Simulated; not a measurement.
**Al7Ni8: single-point calculation (part 1 of 2)**

System: Al7Ni8 (slab, 15 atoms in the cell).
Method: DFT PBEsol, scalar-relativistic, plane waves, PAW, no spin polarisation.

The structure derives from an entry of the Crystallography Open Database. It belongs to a series of runs on one base structure; here: field: 4.0. Figures and captions count atoms from 1; the log counts them from 0 in places.

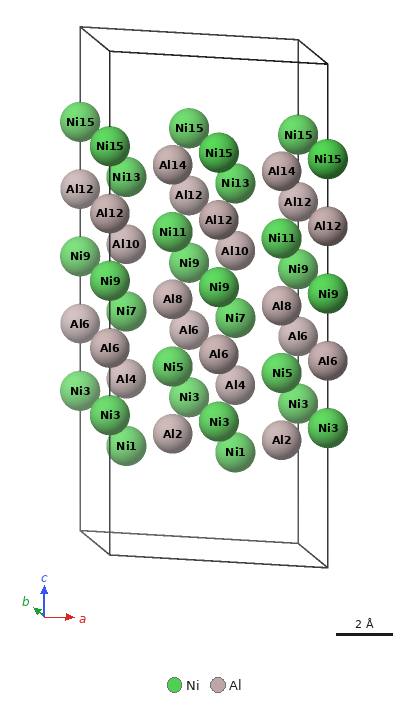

*The structure as given in the input (spheres-only view of the 2 × 1 repeat of the cell, with the vacuum cut short, seen slightly off an axis; atoms are numbered from 1 in the order of the input).*

Input file
```yaml
crystal:
  lattice:
    - [4.0477133473, 0.0, 0.0]
    - [-2.0238566737, 3.505422586, 0.0]
    - [0.0, 0.0, 26.5673043804]
  atoms:
    - { symbol: Ni, position: [0.3333333333, 0.6666666667, 0.282301881] }
    - { symbol: Al, position: [0.6666666667, 0.3333333333, 0.3134016123] }
    - { symbol: Ni, position: [0.0, 0.0, 0.3445013436] }
    - { symbol: Al, position: [0.3333333333, 0.6666666667, 0.3756010749] }
    - { symbol: Ni, position: [0.6666666667, 0.3333333333, 0.4067008061] }
    - { symbol: Al, position: [0.0, 0.0, 0.4378005374] }
    - { symbol: Ni, position: [0.3333333333, 0.6666666667, 0.4689002687] }
    - { symbol: Al, position: [0.6666666667, 0.3333333333, 0.5] }
    - { symbol: Ni, position: [0.0, 0.0, 0.5310997313] }
    - { symbol: Al, position: [0.3333333333, 0.6666666667, 0.5621994626] }
    - { symbol: Ni, position: [0.6666666667, 0.3333333333, 0.5932991939] }
    - { symbol: Al, position: [0.0, 0.0, 0.6243989251] }
    - { symbol: Ni, position: [0.3333333333, 0.6666666667, 0.6554986564] }
    - { symbol: Al, position: [0.6666666667, 0.3333333333, 0.6865983877] }
    - { symbol: Ni, position: [0.0, 0.0, 0.717698119] }
basis:
  ecutwfc: 420
kpoints:
  mp_grid: { grid: [9, 9, 1] }
hamiltonian:
  xc: pbesol
scf:
  occupations: { method: gaussian, width: 0.1 }
  max_iter: 98
output:
  forces: true
  stress: true
  eigenvalues: true
efield:
  axis: 3
  dipole_correction: true
  ramp_width: 0.04
  amplitude: 4.0
```

Machine: 2 threads of Intel Xeon (Sapphire Rapids), 64 GiB of memory available, shared host.

Launch command:
```bash
dft run input.yaml --threads 2 --pin off --max-ram 5120MiB --backend cpu --events-out ev --progress --plain --runs-dir out
```

What the program printed
```
Engine: dft, x86_64-unknown-linux-gnu
Pseudopotentials: kind: paw
Pseudopotential: Ni, paw, valence charge 18, recommended cutoff 420 eV (normal), Ni.paw
Pseudopotential: Al, paw, valence charge 3, recommended cutoff 420 eV (normal), Al.paw
Functional definition: PBEsol
  exchange = pbesol_x
  correlation = pbesol_c
Crystal: 15 atoms, lattice volume = 376.962 Å³
Basis set: ecut = 420 eV, 7361 PW (Γ), exchange–correlation on 60×60×360 points (8 copies of the dense FFT grid, shifted against one another)
Bands: 99, of which v1, the nominal top of the filled ones, is band 83 counted from 1 (82 counted from 0)
Symmetry: 6 space group operations
k-points: 12 of 81 (time reversal used)
Non-local potential: Ni, projectors of the file, l = 0: 3, l = 1: 2, l = 2: 3, l = 3: 1
Non-local potential: Al, projectors of the file, l = 0: 2, l = 1: 2, l = 2: 1
PAW form: soft (Blöchl's): semilocal exchange-correlation on the pseudo side does not see the compensation charge
PAW frozen core: Ni, regenerated for the run's functional, and the local potential with it (the file was generated under x = pbe(κ = 0.804, μ = 0.2195149727645171), c = pbe(β = 0.06672455060314922))
PAW frozen core: Al, regenerated for the run's functional, and the local potential with it (the file was generated under x = pbe(κ = 0.804, μ = 0.2195149727645171), c = pbe(β = 0.06672455060314922))
PAW one-centre angular grid: Ni, 590 points (default); XC on 64 Gauss nodes
PAW one-centre angular grid: Al, 110 points (default); XC on 64 Gauss nodes
Initial density: superposition of atomic densities (neutral atoms: chi_scale 0, normalization atom, screened)
Initial wavefunctions: pseudopotential atomic-orbital guess
Functional: x = pbesol(κ = 0.804, μ = 0.12345679012345678), c = pbesol(β = 0.046)
SCF iter   1: F=—  HF=-50137.967747 eV  |F-HF|=—  |Δ(HF+E_count)|=         —  Δρ=1.15e-1  dr2=2.11e2  ethr=3.10e-3  p=4.808 e·Å  D=2.31e0 V/Å  ΔV_dip=-61.32 eV  dr2_dipole=7.01e1  V_vac-E_F(+/−)=30.70/6.81 eV  ⟨swp⟩=15.4  Hψ=8443  notcnv=0  defer=13
efield: sawtooth ramp at fractional position 0.9800 (placed from the atoms, in the widest stretch of the axis that holds none; the zero of the levels goes with the place), width 0.0400; the density the first Hamiltonian is built on has a dipole p = 4.808 e·Å; the dipole correction subtracts the counter field D = 2.31e0 V/Å, which shifts the + side's vacuum level by -61.32 eV against the − side's; the planar-averaged density in the ramp window peaks in size at 1.6e-2 e/Å³
preconditioner: auto → LDOS  [metal: Δε(μ)=0.027 eV  Ē_g=6.854 eV  σ=0.100 eV  W_gap=0.15  n_scr=98 (ndim 8)  ℏωp=19.2 eV  f_vac=0.462  D(μ)=7.10/eV (n_scr^D=32)  β→1.0]
SCF iter   2: F=—  HF=-50227.700865 eV  |F-HF|=—  |Δ(HF+E_count)|=    8.97e1  Δρ=5.57e-1  dr2=5.76e3  ethr=3.10e-3  p=3.630 e·Å  D=1.74e0 V/Å  ΔV_dip=-46.30 eV  dr2_dipole=3.46e3  V_vac-E_F(+/−)=23.84/-13.98 eV  ⟨swp⟩=23.5  Hψ=13960  notcnv=0  defer=130  recentre
SCF iter   3: F=—  HF=-50133.325629 eV  |F-HF|=—  |Δ(HF+E_count)|=    9.44e1  Δρ=8.39e-2  dr2=8.64e1  ethr=3.10e-3  p=4.800 e·Å  D=2.30e0 V/Å  ΔV_dip=-61.21 eV  dr2_dipole=1.71e1  V_vac-E_F(+/−)=30.03/6.04 eV  ⟨swp⟩=14.1  Hψ=7499  notcnv=0  defer=130
SCF iter   4: F=—  HF=-50129.503571 eV  |F-HF|=—  |Δ(HF+E_count)|=    3.82e0  Δρ=4.37e-2  dr2=4.92e1  ethr=3.10e-3  p=4.901 e·Å  D=2.35e0 V/Å  ΔV_dip=-62.50 eV  dr2_dipole=2.06e1  V_vac-E_F(+/−)=29.13/5.98 eV  ⟨swp⟩=6.8  Hψ=2570  notcnv=0  defer=121
SCF iter   5: F=—  HF=-50126.736754 eV  |F-HF|=—  |Δ(HF+E_count)|=    2.77e0  Δρ=2.27e-2  dr2=5.55e0  ethr=3.10e-3  p=4.809 e·Å  D=2.31e0 V/Å  ΔV_dip=-61.33 eV  dr2_dipole=3.26e0  V_vac-E_F(+/−)=27.80/3.44 eV  ⟨swp⟩=8.5  Hψ=2807  notcnv=0  defer=128
SCF iter   6: F=—  HF=-50126.143002 eV  |F-HF|=—  |Δ(HF+E_count)|=   5.94e-1  Δρ=1.27e-2  dr2=2.49e0  ethr=3.10e-3  p=4.710 e·Å  D=2.26e0 V/Å  ΔV_dip=-60.07 eV  dr2_dipole=1.16e0  V_vac-E_F(+/−)=27.36/1.99 eV  ⟨swp⟩=4.5  Hψ=1810  notcnv=0  defer=118
SCF iter   7: F=—  HF=-50125.745611 eV  |F-HF|=—  |Δ(HF+E_count)|=   3.97e-1  Δρ=9.29e-3  dr2=1.09e0  ethr=1.51e-3  p=4.583 e·Å  D=2.20e0 V/Å  ΔV_dip=-58.45 eV  dr2_dipole=1.54e-1  V_vac-E_F(+/−)=26.81/0.22 eV  ⟨swp⟩=6.6  Hψ=1677  notcnv=0  defer=117
SCF iter   8: F=—  HF=-50125.679162 eV  |F-HF|=—  |Δ(HF+E_count)|=   6.64e-2  Δρ=4.46e-3  dr2=1.77e-1  ethr=6.62e-4  p=4.549 e·Å  D=2.18e0 V/Å  ΔV_dip=-58.02 eV  dr2_dipole=1.88e-2  V_vac-E_F(+/−)=26.40/-0.41 eV  ⟨swp⟩=5.7  Hψ=1623  notcnv=0  defer=122
SCF iter   9: F=—  HF=-50125.685158 eV  |F-HF|=—  |Δ(HF+E_count)|=   6.00e-3  Δρ=2.54e-3  dr2=2.10e-2  ethr=1.07e-4  p=4.560 e·Å  D=2.19e0 V/Å  ΔV_dip=-58.16 eV  dr2_dipole=1.03e-5  V_vac-E_F(+/−)=26.03/-0.50 eV  ⟨swp⟩=5.6  Hψ=2118  notcnv=0  defer=116
SCF iter  10: F=—  HF=-50125.687425 eV  |F-HF|=—  |Δ(HF+E_count)|=   2.27e-3  Δρ=2.51e-3  dr2=3.04e-2  ethr=1.27e-5  p=4.577 e·Å  D=2.20e0 V/Å  ΔV_dip=-58.37 eV  dr2_dipole=9.93e-3  V_vac-E_F(+/−)=25.94/-0.34 eV  ⟨swp⟩=5.2  Hψ=2469  notcnv=0  defer=112
SCF iter  11: F=—  HF=-50125.684338 eV  |F-HF|=—  |Δ(HF+E_count)|=   3.09e-3  Δρ=8.39e-4  dr2=2.17e-3  ethr=1.27e-5  p=4.563 e·Å  D=2.19e0 V/Å  ΔV_dip=-58.20 eV  dr2_dipole=2.82e-4  V_vac-E_F(+/−)=25.91/-0.50 eV  ⟨swp⟩=3.6  Hψ=1856  notcnv=0  defer=105
SCF iter  12: F=—  HF=-50125.684243 eV  |F-HF|=—  |Δ(HF+E_count)|=   9.50e-5  Δρ=3.32e-4  dr2=5.72e-4  ethr=1.32e-6  p=4.564 e·Å  D=2.19e0 V/Å  ΔV_dip=-58.21 eV  dr2_dipole=2.02e-4  V_vac-E_F(+/−)=25.92/-0.47 eV  ⟨swp⟩=3.2  Hψ=2178  notcnv=0  defer=104
SCF iter  13: F=—  HF=-50125.684273 eV  |F-HF|=—  |Δ(HF+E_count)|=   2.98e-5  Δρ=1.11e-4  dr2=7.18e-5  ethr=3.47e-7  p=4.563 e·Å  D=2.19e0 V/Å  ΔV_dip=-58.20 eV  dr2_dipole=1.79e-5  V_vac-E_F(+/−)=25.91/-0.49 eV  ⟨swp⟩=2.9  Hψ=1669  notcnv=0  defer=104
SCF iter  14: F=—  HF=-50125.684446 eV  |F-HF|=—  |Δ(HF+E_count)|=   1.73e-4  Δρ=9.63e-5  dr2=4.03e-5  ethr=4.35e-8  p=4.563 e·Å  D=2.19e0 V/Å  ΔV_dip=-58.20 eV  dr2_dipole=7.16e-6  V_vac-E_F(+/−)=25.90/-0.49 eV  ⟨swp⟩=3.2  Hψ=2025  notcnv=0  defer=104
SCF iter  15: F=—  HF=-50125.684450 eV  |F-HF|=—  |Δ(HF+E_count)|=   4.12e-6  Δρ=4.50e-5  dr2=7.84e-6  ethr=2.44e-8  p=4.563 e·Å  D=2.19e0 V/Å  ΔV_dip=-58.19 eV  dr2_dipole=7.19e-8  V_vac-E_F(+/−)=25.90/-0.49 eV  ⟨swp⟩=2.4  Hψ=1393  notcnv=0  defer=104
SCF iter  16: F=—  HF=-50125.684452 eV  |F-HF|=—  |Δ(HF+E_count)|=   1.56e-6  Δρ=1.74e-5  dr2=1.19e-6  ethr=4.75e-9  p=4.563 e·Å  D=2.19e0 V/Å  ΔV_dip=-58.19 eV  dr2_dipole=3.99e-8  V_vac-E_F(+/−)=25.90/-0.49 eV  ⟨swp⟩=3.1  Hψ=1949  notcnv=0  defer=103
SCF iter  17: F=—  HF=-50125.684453 eV  |F-HF|=—  |Δ(HF+E_count)|=   1.20e-6  Δρ=4.72e-6  dr2=1.02e-7  ethr=7.22e-10  p=4.563 e·Å  D=2.19e0 V/Å  ΔV_dip=-58.19 eV  dr2_dipole=6.60e-10  V_vac-E_F(+/−)=25.90/-0.49 eV  ⟨swp⟩=3.1  Hψ=2019  notcnv=0  defer=103
SCF iter  18: F=-50125.684453 eV  HF=-50125.684453 eV  |F-HF|=5.92e-8  |Δ(HF+E_count)|=   3.67e-7  Δρ=1.92e-6  dr2=1.55e-8  ethr=6.06e-11  p=4.563 e·Å  D=2.19e0 V/Å  ΔV_dip=-58.19 eV  dr2_dipole=5.24e-12  V_vac-E_F(+/−)=25.90/-0.49 eV  ⟨swp⟩=28.2  Hψ=10598  notcnv=0
WARN: efield: at this solve's end the planar-averaged density reaches 4.67e-3 e/Å³ inside the ramp window [0.9424, 0.1642] (bound 1e-5 e/Å³); the window's nearer edge stands 3.14 Å from this solve's nearest atom along the axis. Its free energy, forces, stress, dipole, levels and responses can be off, and this figure does not tell by how much. The cell may have no vacuum along `efield.axis`. A short vacuum, a low `basis.ecutwfc` or `basis.ecutrho_ratio` and negative occupations (`scf.occupations.method`) can put density there. See the manual's quickstart, § The vacuum guard
SCF 1 converged in 18 iterations: F = -50125.684453 eV  dr2 = 1.55e-8
  greatest PAW one-centre occupation: 1.002 electrons in one spin orbital (limit 2), on the Ni atom at site 14 (counted from 0), in its partial waves of l = 1
```

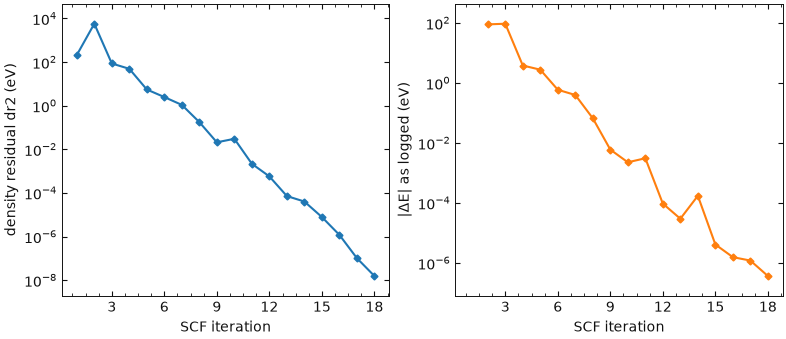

*Convergence of the self-consistent field: density residual dr2 and size of the energy change against the SCF iteration.*

The residual comes down, with one marked jump up, by a factor of about 25, at step 2.

```
SCF converged after 18 iterations
Free energy (F): -50125.684453 eV
Harris-Foulkes:  -50125.684453 eV  (|F-HF|=5.92e-8)
Internal energy: -50125.638010 eV  (E = F + TS)
E sigma→0 (E₀):  -50125.661232 eV
Entropy (-TS):   -0.046443 eV (-3.096 meV/atom)
Fermi energy:    3.368756 eV
Dipole field:    D = 2.190415 V/Å  (p = 4.563125 e·Å, saw-weighted, corrected)
Work function:   not extracted (applied field tilts the vacuum); planar V_es + V_field profile in the machine report
Levels:          The Fermi level and band energies are counted from a zero that moves with the ramp; work functions are not
Vacuum region:   at the solve's end the planar-averaged density reaches 4.67e-3 e/Å³ inside the ramp window [0.9424, 0.1642] (bound 1e-5 e/Å³)
--- Per-component energies (eV) ---
  E_band       = -4415.633894
  E_kinetic    = 2457.025815
  E_local      = -237197.149178  (includes V_loc(G=0)·N_el)
  E_nonlocal   = 5195.445692
  E_hartree    = 115250.174898
  E_xc         = -954.326485
  E_vxc        = -1081.994313  (∫ρ·V_xc dr)
  E_paw        = -15979.289657  (= ΣΔE_a)
  E_vpaw       = -4281.065358  (= ΣTr[D̂ρ^β])
  E_aug_tail   = 0.003332  (compensation charges beyond the density's cutoff)
  E_efield     = -13.254932  (sawtooth field / dipole correction)
  E_vefield    = -8.257362  (∫n·V_field dr)
  E_ewald      = 81114.020221
  E_core_change = 1.712284  (= ΣΔE_core)
  E_smearing   = -0.046443  (= −TS)
  E_closure    = -0.000000  (closes the sum)
  Σ components = -50125.684453   (vs F -50125.684453, Δ=0.00e0)
```

Run time: the PBEsol single point behind this (15 atoms in its input) needed 71 s of wall time on 2 threads of Intel Xeon Platinum 8488C (Sapphire Rapids). The machine was shared, so the time is rough. The program was a development build.
